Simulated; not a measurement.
# Zn_i in CaZnC₂O₆: formation energy and charge states

A Zn interstitial, placed in a void with 4 neighbours (Zn_i) in CaZnC₂O₆ (R3̄), in a supercell of 80 atoms. The total energies were computed with PBEsol. Formation energies are given with chemical potentials of the pure elements. For Zn this is the Zn-rich limit, where the defect costs the least; other conditions shift all charge states alike. The solid line is the lowest formation energy, dotted lines continue each charge state, and the slope is the charge.

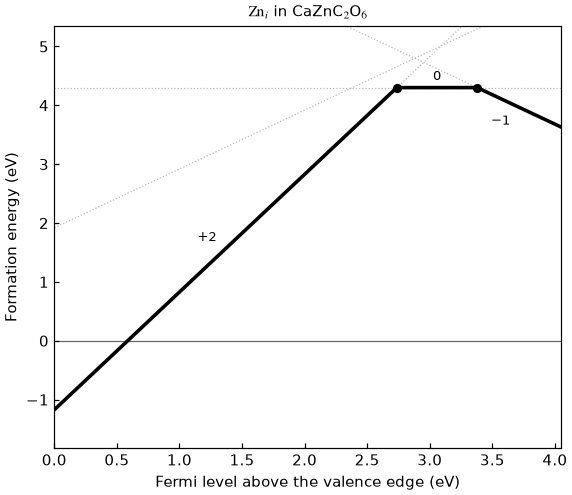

From the valence edge to the conduction edge the lowest charge state goes +2 → 0 → −1. The transition levels are ε(+2/0) = 2.74 eV and ε(0/−1) = 3.38 eV above the valence edge. +1 is never the lowest state: the defect goes from +2 straight to 0, which is called negative-U behaviour. The formation energy is negative below about 0.6 eV; the crystal would take up the defect until the Fermi level leaves that range.

```
charge state  formation energy at the valence edge (eV)  at the conduction edge (eV)
          +2                                      −1.17                         6.93
          +1                                       1.92                         5.97
           0                                       4.30                         4.30
          −1                                       7.68                         3.63
```

Charge states from +2 to −1 were run. Only this site was run; in some charge states another one may be lower. The corrections for finite cell size reach 1.13 eV. PBEsol gives a gap of 4.05 eV, probably less than the measured one, and it can misplace deep levels by an eV or more. The host's structure is taken as given; whether CaZnC₂O₆ has it at room conditions isn't tested.

Measured cost of this study's runs, whether or not they are used above, all on 4 threads of Arm Neoverse V1, shared host:

| run | level | formula | atoms | charge | k-mesh | cutoff | runs | wall time |
| --- | --- | --- | --- | --- | --- | --- | --- | --- |
| relaxation of atoms | PBEsol, spin-polarised | Ca8Zn9C16O48 | 81 | -1 | 1×1×1 | 420 eV | 1 | 9 min |
| relaxation of atoms | PBEsol | Ca8Zn9C16O48 | 81 | 0 | 1×1×1 | 420 eV | 1 | 3.7 min |
| relaxation of atoms | PBEsol, spin-polarised | Ca8Zn9C16O48 | 81 | +1 | 1×1×1 | 420 eV | 1 | 7.3 min |
| relaxation of atoms | PBEsol | Ca8Zn9C16O48 | 81 | +2 | 1×1×1 | 420 eV | 1 | 2.9 min |
| relaxation of atoms | PBEsol | CaZnC2O6 | 80 | 0 | 1×1×1 | 420 eV | 1 | 19 s |
| SCF and bands | PBEsol | CaZnC2O6 | 10 | 0 | 7×7×7 | 420 eV | 2 | 13 s each |
| SCF and fields at the nuclei, from a saved state | PBEsol, spin-polarised | Ca8Zn9C16O48 | 81 | -1 | 2×2×2 | 420 eV | 1 | 4.9 min |
| SCF, from a saved state | PBEsol | Ca8Zn9C16O48 | 81 | 0 | 2×2×2 | 420 eV | 4 | 2 to 3.5 min each |
| SCF and fields at the nuclei, from a saved state | PBEsol, spin-polarised | Ca8Zn9C16O48 | 81 | +1 | 2×2×2 | 420 eV | 1 | 4.5 min |
| SCF, from a saved state | PBEsol | Ca8Zn9C16O48 | 81 | +2 | 2×2×2 | 420 eV | 1 | 2.2 min |
| SCF | PBEsol | CaZnC2O6 | 80 | 0 | 2×2×2 | 420 eV | 1 | 30 s |
| place-levels (post-processing) | PBEsol | Ca8Zn9C16O48 | 81 | 0 | – | – | 1 | 0.6 s |

Each time is that of one step. Some steps read the files of earlier runs, which need not all be listed here.
